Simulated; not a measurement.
**Field-gradient calculation, with input and output: SnSi26C27 (part 1 of 2)**

SnSi26C27 (defect cell, 54 atoms in the cell), computed with DFT, PBE, plane waves, PAW, no spin polarisation.

The structure derives from an entry of the Crystallography Open Database.

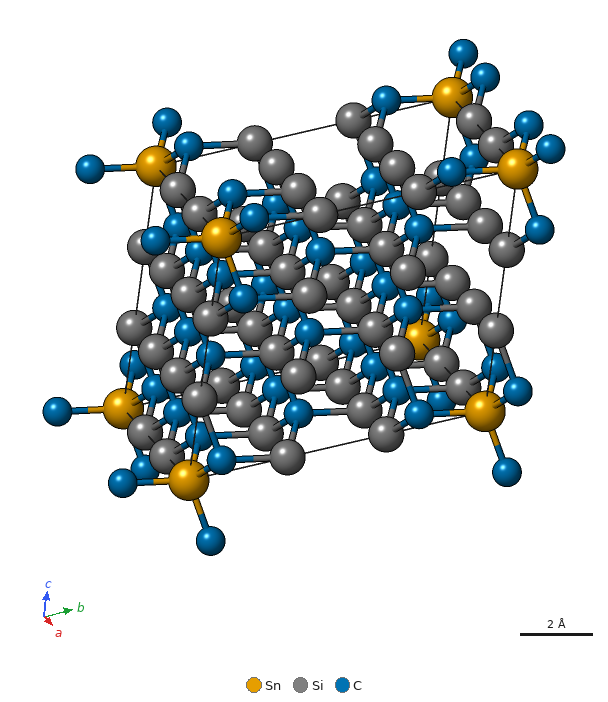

Fig. 1: The structure as given in the input (ball-and-stick view of the cell of the calculation, seen slightly off an axis; bonded neighbours outside the cell are drawn too). Near neighbours in the crystal (not all of them lie inside the picture): Sn has 4 C at 1.89 Å; Si has 4 C at 1.89 Å; C has 3 Si at 1.89 Å and 1 Sn at 1.89 Å; C has 4 Si at 1.89 Å.

## The input
```yaml
crystal:
  lattice:
    - [0.0, 6.537, 6.537]
    - [6.537, 0.0, 6.537]
    - [6.537, 6.537, 0.0]
  atoms:
    - { symbol: Sn, position: [0.0, 0.0, 0.0] }
    - { symbol: Si, position: [0.0, 0.0, 0.3333333333] }
    - { symbol: Si, position: [0.0, 0.0, 0.6666666667] }
    - { symbol: Si, position: [0.0, 0.3333333333, 0.0] }
    - { symbol: Si, position: [0.0, 0.3333333333, 0.3333333333] }
    - { symbol: Si, position: [0.0, 0.3333333333, 0.6666666667] }
    - { symbol: Si, position: [0.0, 0.6666666667, 0.0] }
    - { symbol: Si, position: [0.0, 0.6666666667, 0.3333333333] }
    - { symbol: Si, position: [0.0, 0.6666666667, 0.6666666667] }
    - { symbol: Si, position: [0.3333333333, 0.0, 0.0] }
    - { symbol: Si, position: [0.3333333333, 0.0, 0.3333333333] }
    - { symbol: Si, position: [0.3333333333, 0.0, 0.6666666667] }
    - { symbol: Si, position: [0.3333333333, 0.3333333333, 0.0] }
    - { symbol: Si, position: [0.3333333333, 0.3333333333, 0.3333333333] }
    - { symbol: Si, position: [0.3333333333, 0.3333333333, 0.6666666667] }
    - { symbol: Si, position: [0.3333333333, 0.6666666667, 0.0] }
    - { symbol: Si, position: [0.3333333333, 0.6666666667, 0.3333333333] }
    - { symbol: Si, position: [0.3333333333, 0.6666666667, 0.6666666667] }
    - { symbol: Si, position: [0.6666666667, 0.0, 0.0] }
    - { symbol: Si, position: [0.6666666667, 0.0, 0.3333333333] }
    - { symbol: Si, position: [0.6666666667, 0.0, 0.6666666667] }
    - { symbol: Si, position: [0.6666666667, 0.3333333333, 0.0] }
    - { symbol: Si, position: [0.6666666667, 0.3333333333, 0.3333333333] }
    - { symbol: Si, position: [0.6666666667, 0.3333333333, 0.6666666667] }
    - { symbol: Si, position: [0.6666666667, 0.6666666667, 0.0] }
    - { symbol: Si, position: [0.6666666667, 0.6666666667, 0.3333333333] }
    - { symbol: Si, position: [0.6666666667, 0.6666666667, 0.6666666667] }
    - { symbol: C, position: [0.0833333333, 0.0833333333, 0.0833333333] }
    - { symbol: C, position: [0.0833333333, 0.0833333333, 0.4166666667] }
    - { symbol: C, position: [0.0833333333, 0.0833333333, 0.75] }
    - { symbol: C, position: [0.0833333333, 0.4166666667, 0.0833333333] }
    - { symbol: C, position: [0.0833333333, 0.4166666667, 0.4166666667] }
    - { symbol: C, position: [0.0833333333, 0.4166666667, 0.75] }
    - { symbol: C, position: [0.0833333333, 0.75, 0.0833333333] }
    - { symbol: C, position: [0.0833333333, 0.75, 0.4166666667] }
    - { symbol: C, position: [0.0833333333, 0.75, 0.75] }
    - { symbol: C, position: [0.4166666667, 0.0833333333, 0.0833333333] }
    - { symbol: C, position: [0.4166666667, 0.0833333333, 0.4166666667] }
    - { symbol: C, position: [0.4166666667, 0.0833333333, 0.75] }
    - { symbol: C, position: [0.4166666667, 0.4166666667, 0.0833333333] }
    - { symbol: C, position: [0.4166666667, 0.4166666667, 0.4166666667] }
    - { symbol: C, position: [0.4166666667, 0.4166666667, 0.75] }
    - { symbol: C, position: [0.4166666667, 0.75, 0.0833333333] }
    - { symbol: C, position: [0.4166666667, 0.75, 0.4166666667] }
    - { symbol: C, position: [0.4166666667, 0.75, 0.75] }
    - { symbol: C, position: [0.75, 0.0833333333, 0.0833333333] }
    - { symbol: C, position: [0.75, 0.0833333333, 0.4166666667] }
    - { symbol: C, position: [0.75, 0.0833333333, 0.75] }
    - { symbol: C, position: [0.75, 0.4166666667, 0.0833333333] }
    - { symbol: C, position: [0.75, 0.4166666667, 0.4166666667] }
    - { symbol: C, position: [0.75, 0.4166666667, 0.75] }
    - { symbol: C, position: [0.75, 0.75, 0.0833333333] }
    - { symbol: C, position: [0.75, 0.75, 0.4166666667] }
    - { symbol: C, position: [0.75, 0.75, 0.75] }
kpoints:
  mp_grid: { grid: [3, 3, 3] }
scf:
  occupations: { method: fermi_dirac, width: 0.01 }
hamiltonian:
  xc: pbe
  pseudopotentials: { kind: paw }
output:
  forces: true
  stress: true
  populations: true
  efg: { quadrupole_moments_barn: { Sn: -0.132 }, contact_densities: true }
basis:
  ecutwfc: "800 eV"
accuracy: high
```

Launch command:
```bash
dft run input.yaml --threads 1 --pin off --max-ram 3072MiB --backend cpu --events-out ev --progress --plain --runs-dir out
```

## What the program printed
```
Sn: output.efg is read without spin–orbit coupling, which moves field gradients at and beside such atoms by some per cent and up to a factor of two; PAW files take it under magnetization.noncollinear and magnetization.spin_orbit
Engine: dft, x86_64-unknown-linux-gnu
Pseudopotentials: kind: paw
Pseudopotential: Sn, paw, valence charge 14, recommended cutoff 420 eV (normal), Sn.paw
Pseudopotential: Si, paw, valence charge 4, recommended cutoff 420 eV (normal), Si.paw
Pseudopotential: C, paw, valence charge 4, recommended cutoff 420 eV (normal), C.paw
Functional definition: PBE
  parameter kappa = 0.804
  parameter beta = 0.06672455060314922
  exchange = pbe_x(kappa = kappa, mu = beta*pi^2/3)
  correlation = pbe_c(beta = beta)
Crystal: 54 atoms, lattice volume = 558.683 Å³
Basis set: ecut = 800 eV, 28763 PW (Γ), exchange–correlation on 200×200×200 points (8 copies of the dense FFT grid, shifted against one another)
Bands: 167, of which v1, the nominal top of the filled ones, is band 113 counted from 1 (112 counted from 0)
Symmetry: 24 space group operations
Space group: F-43m (ITA 216), of the structure as read, at distance tolerance 8.2e-5 Å
k-points: 4 of 27 (time reversal used)
Non-local potential: Sn, projectors of the file, l = 0: 2, l = 1: 2, l = 2: 2, l = 3: 2
Non-local potential: Si, projectors of the file, l = 0: 2, l = 1: 2, l = 2: 2
Non-local potential: C, projectors of the file, l = 0: 2, l = 1: 2, l = 2: 1
PAW form: soft (Blöchl's): semilocal exchange-correlation on the pseudo side does not see the compensation charge
PAW one-centre angular grid: Sn, 590 points (default); XC on 64 Gauss nodes
PAW one-centre angular grid: Si, 110 points (default); XC on 64 Gauss nodes
PAW one-centre angular grid: C, 110 points (default); XC on 64 Gauss nodes
Initial density: superposition of atomic densities (neutral atoms: chi_scale 0, normalization atom), corrected by the library's trained network
Initial wavefunctions: pseudopotential atomic-orbital guess
Functional: x = pbe(κ = 0.804, μ = 0.2195149727645171), c = pbe(β = 0.06672455060314922)
SCF iter   1: F=—  HF=-29336.123679 eV  |F-HF|=—  |Δ(HF+E_count)|=         —  Δρ=2.93e-3  dr2=1.21e-1  ethr=1.77e-3  ⟨swp⟩=6.8  Hψ=3245  notcnv=0  defer=36
preconditioner: auto → Resta (q_TF=auto, 2.346 Å⁻¹)  ε∞=4.5  [insulator: Δε(μ)=1.449 eV  Ē_g=12.606 eV  σ=0.010 eV  W_gap=1.00  n_scr=112 (ndim 8)  ℏωp=23.6 eV  f_vac=0.000  D(μ)=0.00/eV (n_scr^D=0)  ε∞_Penn≈4.5]
SCF iter   2: F=—  HF=-29336.101640 eV  |F-HF|=—  |Δ(HF+E_count)|=   2.20e-2  Δρ=1.19e-3  dr2=1.57e-2  ethr=5.36e-5  ⟨swp⟩=2.8  Hψ=1030  notcnv=0  defer=186
SCF iter   3: F=—  HF=-29336.098800 eV  |F-HF|=—  |Δ(HF+E_count)|=   2.84e-3  Δρ=3.87e-4  dr2=1.13e-3  ethr=6.94e-6  ⟨swp⟩=2.8  Hψ=825  notcnv=0  defer=186
SCF iter   4: F=—  HF=-29336.098648 eV  |F-HF|=—  |Δ(HF+E_count)|=   1.52e-4  Δρ=8.19e-5  dr2=3.59e-5  ethr=5.00e-7  ⟨swp⟩=2.0  Hψ=931  notcnv=0  defer=186
SCF iter   5: F=—  HF=-29336.099024 eV  |F-HF|=—  |Δ(HF+E_count)|=   3.76e-4  Δρ=3.02e-5  dr2=4.63e-6  ethr=1.59e-8  ⟨swp⟩=2.0  Hψ=934  notcnv=0  defer=186
SCF iter   6: F=—  HF=-29336.099024 eV  |F-HF|=—  |Δ(HF+E_count)|=   4.85e-8  Δρ=7.19e-6  dr2=3.09e-7  ethr=2.05e-9  ⟨swp⟩=2.0  Hψ=934  notcnv=0  defer=186
iter 7 met the thresholds in force, and the SCF goes on for the forces or the stress (scf.convergence.dr2_threshold)
SCF iter   7: F=-29336.099024 eV  HF=-29336.099024 eV  |F-HF|=1.65e-9  |Δ(HF+E_count)|=   6.99e-8  Δρ=1.63e-6  dr2=1.25e-8  ethr=4.42e-11  ⟨swp⟩=13.8  Hψ=4023  notcnv=0
SCF iter   8: F=—  HF=-29336.099024 eV  |F-HF|=—  |Δ(HF+E_count)|=   5.53e-9  Δρ=4.71e-7  dr2=1.26e-9  ethr=5.54e-12  ⟨swp⟩=2.0  Hψ=934  notcnv=0
SCF iter   9: F=-29336.099024 eV  HF=-29336.099024 eV  |F-HF|=2.91e-11  |Δ(HF+E_count)|=  6.18e-11  Δρ=9.79e-8  dr2=5.32e-11  ethr=1.00e-12  ⟨swp⟩=4.0  Hψ=2040  notcnv=0
SCF 1 converged in 9 iterations: F = -29336.099024 eV  dr2 = 5.32e-11
  greatest PAW one-centre occupation: 0.993 electrons in one spin orbital (limit 2), on the Sn atom at site 0 (counted from 0), in its partial waves of l = 2
SCF converged after 9 iterations
Free energy (F): -29336.099024 eV
Harris-Foulkes:  -29336.099024 eV  (|F-HF|=2.91e-11)
Internal energy: -29336.099024 eV  (E = F + TS)
E sigma→0 (E₀):  -29336.099024 eV
Fermi energy:    10.607533 eV
--- Per-component energies (eV) ---
  E_band       = 737.470088
  E_kinetic    = 3830.323982
  E_local      = -4226.755217  (includes V_loc(G=0)·N_el)
  E_nonlocal   = 1348.754675
  E_hartree    = 1702.948703
  E_xc         = -3180.378828
  E_vxc        = -3008.626098  (∫ρ·V_xc dr)
  E_paw        = -20157.383516  (= ΣΔE_a)
  E_vpaw       = -612.124606  (= ΣTr[D̂ρ^β])
  E_aug_tail   = 0.000024  (compensation charges beyond the density's cutoff)
  E_ewald      = -8653.608847
  E_smearing   = -0.000000  (= −TS)
  E_closure    = 0.000000  (closes the sum)
  Σ components = -29336.099024   (vs F -29336.099024, Δ=0.00e0)
--- Forces (eV/Å), atoms counted from 1 ---
  atom   1  Sn     0.00000000    -0.00000000    -0.00000000
  atom   2  Si     0.13394036     0.13394036     0.33314495
  atom   3  Si    -0.13394036    -0.13394036     0.33314495
  atom   4  Si     0.13394036     0.33314495     0.13394036
  atom   5  Si    -0.03336491     0.03336491     0.03336491
  atom   6  Si    -0.33314495    -0.13394036     0.13394036
  atom   7  Si    -0.13394036     0.33314495    -0.13394036
  atom   8  Si    -0.33314495     0.13394036    -0.13394036
  atom   9  Si     0.01953118    -0.01953118    -0.01953118
  atom  10  Si     0.33314495     0.13394036     0.13394036
  atom  11  Si     0.03336491    -0.03336491     0.03336491
  atom  12  Si    -0.13394036    -0.33314495     0.13394036
  atom  13  Si     0.03336491     0.03336491    -0.03336491
  atom  14  Si    -0.03336491    -0.03336491    -0.03336491
  atom  15  Si     0.00000000    -0.00000000     0.03110442
  atom  16  Si    -0.13394036     0.13394036    -0.33314495
  atom  17  Si     0.00000000     0.03110442     0.00000000
  atom  18  Si    -0.03110442    -0.00000000     0.00000000
  atom  19  Si     0.33314495    -0.13394036    -0.13394036
  atom  20  Si     0.13394036    -0.33314495    -0.13394036
  atom  21  Si    -0.01953118     0.01953118    -0.01953118
  atom  22  Si     0.13394036    -0.13394036    -0.33314495
  atom  23  Si     0.03110442    -0.00000000     0.00000000
  atom  24  Si     0.00000000    -0.03110442    -0.00000000
  atom  25  Si    -0.01953118    -0.01953118     0.01953118
  atom  26  Si     0.00000000    -0.00000000    -0.03110442
  atom  27  Si     0.01953118     0.01953118     0.01953118
  atom  28  C      3.81527646     3.81527646     3.81527646
  atom  29  C     -0.00000000     0.00000000    -0.08759238
  atom  30  C     -3.81527646    -3.81527646     3.81527646
  atom  31  C     -0.00000000    -0.08759238    -0.00000000
  atom  32  C      0.08759238     0.00000000    -0.00000000
  atom  33  C     -0.01273609     0.01273609    -0.04466416
  atom  34  C     -3.81527646     3.81527646    -3.81527646
  atom  35  C     -0.01273609    -0.04466416     0.01273609
  atom  36  C      0.04466416     0.01273609     0.01273609
  atom  37  C     -0.08759238     0.00000000    -0.00000000
  atom  38  C     -0.00000000     0.08759238     0.00000000
  atom  39  C      0.01273609    -0.01273609    -0.04466416
  atom  40  C     -0.00000000     0.00000000     0.08759238
  atom  41  C      0.00941689     0.00941689     0.00941689
  atom  42  C     -0.00941689    -0.00941689     0.00941689
  atom  43  C      0.01273609    -0.04466416    -0.01273609
  atom  44  C     -0.00941689     0.00941689    -0.00941689
  atom  45  C      0.04466416    -0.01273609    -0.01273609
  atom  46  C      3.81527646    -3.81527646    -3.81527646
  atom  47  C     -0.04466416    -0.01273609     0.01273609
  atom  48  C      0.01273609     0.04466416     0.01273609
  atom  49  C     -0.04466416     0.01273609    -0.01273609
  atom  50  C      0.00941689    -0.00941689    -0.00941689
  atom  51  C     -0.01273609     0.04466416    -0.01273609
  atom  52  C      0.01273609     0.01273609     0.04466416
  atom  53  C     -0.01273609    -0.01273609     0.04466416
  atom  54  C     -0.00000000    -0.00000000     0.00000000
  max |Σ_I F_I| component: 9.49e-16 eV/Å
--- Stress (GPa, compression-positive) ---
        8.648524      -0.000000      -0.000000
       -0.000000       8.648524       0.000000
        0.000000       0.000000       8.648524
  P = ⅓ Tr σ = 8.6485 GPa (86.485 kbar)
--- PAW observables at the nuclei: V_zz in 10²¹ V/m², potentials from the cell's mean, atoms counted from 1 ---
  atom   1  Sn V_zz =    +0.000000   η = 0.0000   by run symmetry: forbidden   C_q = -0.0000 MHz
            electrostatic potential = -8174.456926 V   contact ρ = 1236306.424051 e/Å³
  atom   2  Si V_zz =    -0.120138   η = 0.9160   by run symmetry: allowed
            electrostatic potential = -1362.598264 V   contact ρ = 12806.967586 e/Å³
  atom   3  Si V_zz =    -0.120138   η = 0.9160   by run symmetry: allowed
            electrostatic potential = -1362.598264 V   contact ρ = 12806.967586 e/Å³
  atom   4  Si V_zz =    -0.120138   η = 0.9160   by run symmetry: allowed
            electrostatic potential = -1362.598264 V   contact ρ = 12806.967586 e/Å³
  atom   5  Si V_zz =    +0.060484   η = 0.0000   by run symmetry: allowed
            electrostatic potential = -1362.607793 V   contact ρ = 12806.955722 e/Å³
  atom   6  Si V_zz =    -0.120138   η = 0.9160   by run symmetry: allowed
            electrostatic potential = -1362.598264 V   contact ρ = 12806.967586 e/Å³
  atom   7  Si V_zz =    -0.120138   η = 0.9160   by run symmetry: allowed
            electrostatic potential = -1362.598264 V   contact ρ = 12806.967586 e/Å³
  atom   8  Si V_zz =    -0.120138   η = 0.9160   by run symmetry: allowed
            electrostatic potential = -1362.598264 V   contact ρ = 12806.967586 e/Å³
  atom   9  Si V_zz =    -0.024158   η = 0.0000   by run symmetry: allowed
            electrostatic potential = -1362.528286 V   contact ρ = 12806.966448 e/Å³
  atom  10  Si V_zz =    -0.120138   η = 0.9160   by run symmetry: allowed
            electrostatic potential = -1362.598264 V   contact ρ = 12806.967586 e/Å³
  atom  11  Si V_zz =    +0.060484   η = 0.0000   by run symmetry: allowed
            electrostatic potential = -1362.607793 V   contact ρ = 12806.955722 e/Å³
  atom  12  Si V_zz =    -0.120138   η = 0.9160   by run symmetry: allowed
            electrostatic potential = -1362.598264 V   contact ρ = 12806.967586 e/Å³
  atom  13  Si V_zz =    +0.060484   η = 0.0000   by run symmetry: allowed
            electrostatic potential = -1362.607793 V   contact ρ = 12806.955722 e/Å³
  atom  14  Si V_zz =    +0.060484   η = 0.0000   by run symmetry: allowed
            electrostatic potential = -1362.607793 V   contact ρ = 12806.955722 e/Å³
  atom  15  Si V_zz =    +0.036252   η = 0.5448   by run symmetry: allowed
            electrostatic potential = -1362.559136 V   contact ρ = 12806.967483 e/Å³
  atom  16  Si V_zz =    -0.120138   η = 0.9160   by run symmetry: allowed
            electrostatic potential = -1362.598264 V   contact ρ = 12806.967586 e/Å³
  atom  17  Si V_zz =    +0.036252   η = 0.5448   by run symmetry: allowed
            electrostatic potential = -1362.559136 V   contact ρ = 12806.967483 e/Å³
  atom  18  Si V_zz =    +0.036252   η = 0.5448   by run symmetry: allowed
            electrostatic potential = -1362.559136 V   contact ρ = 12806.967483 e/Å³
  atom  19  Si V_zz =    -0.120138   η = 0.9160   by run symmetry: allowed
            electrostatic potential = -1362.598264 V   contact ρ = 12806.967586 e/Å³
  atom  20  Si V_zz =    -0.120138   η = 0.9160   by run symmetry: allowed
            electrostatic potential = -1362.598264 V   contact ρ = 12806.967586 e/Å³
  atom  21  Si V_zz =    -0.024158   η = 0.0000   by run symmetry: allowed
            electrostatic potential = -1362.528286 V   contact ρ = 12806.966448 e/Å³
  atom  22  Si V_zz =    -0.120138   η = 0.9160   by run symmetry: allowed
            electrostatic potential = -1362.598264 V   contact ρ = 12806.967586 e/Å³
  atom  23  Si V_zz =    +0.036252   η = 0.5448   by run symmetry: allowed
            electrostatic potential = -1362.559136 V   contact ρ = 12806.967483 e/Å³
  atom  24  Si V_zz =    +0.036252   η = 0.5448   by run symmetry: allowed
            electrostatic potential = -1362.559136 V   contact ρ = 12806.967483 e/Å³
  atom  25  Si V_zz =    -0.024158   η = 0.0000   by run symmetry: allowed
            electrostatic potential = -1362.528286 V   contact ρ = 12806.966448 e/Å³
  atom  26  Si V_zz =    +0.036252   η = 0.5448   by run symmetry: allowed
            electrostatic potential = -1362.559136 V   contact ρ = 12806.967483 e/Å³
  atom  27  Si V_zz =    -0.024158   η = 0.0000   by run symmetry: allowed
            electrostatic potential = -1362.528286 V   contact ρ = 12806.966448 e/Å³
  atom  28  C  V_zz =    -0.285171   η = 0.0000   by run symmetry: allowed
            electrostatic potential = -419.348101 V   contact ρ = 866.974676 e/Å³
  atom  29  C  V_zz =    -0.100086   η = 0.0623   by run symmetry: allowed
            electrostatic potential = -419.146379 V   contact ρ = 866.898438 e/Å³
  atom  30  C  V_zz =    -0.285171   η = 0.0000   by run symmetry: allowed
            electrostatic potential = -419.348101 V   contact ρ = 866.974676 e/Å³
  atom  31  C  V_zz =    -0.100086   η = 0.0623   by run symmetry: allowed
            electrostatic potential = -419.146379 V   contact ρ = 866.898438 e/Å³
  atom  32  C  V_zz =    -0.100086   η = 0.0623   by run symmetry: allowed
            electrostatic potential = -419.146379 V   contact ρ = 866.898438 e/Å³
  atom  33  C  V_zz =    +0.071092   η = 0.3706   by run symmetry: allowed
            electrostatic potential = -419.047850 V   contact ρ = 866.899292 e/Å³
  atom  34  C  V_zz =    -0.285171   η = 0.0000   by run symmetry: allowed
            electrostatic potential = -419.348101 V   contact ρ = 866.974676 e/Å³
  atom  35  C  V_zz =    +0.071092   η = 0.3706   by run symmetry: allowed
            electrostatic potential = -419.047850 V   contact ρ = 866.899292 e/Å³
  atom  36  C  V_zz =    +0.071092   η = 0.3706   by run symmetry: allowed
            electrostatic potential = -419.047850 V   contact ρ = 866.899292 e/Å³
```

Time and hardware: the run behind this (54 atoms in its input) took 86 s on one thread of Intel Xeon 6975P-C (Granite Rapids). The host was shared with other jobs. The program was a development build.
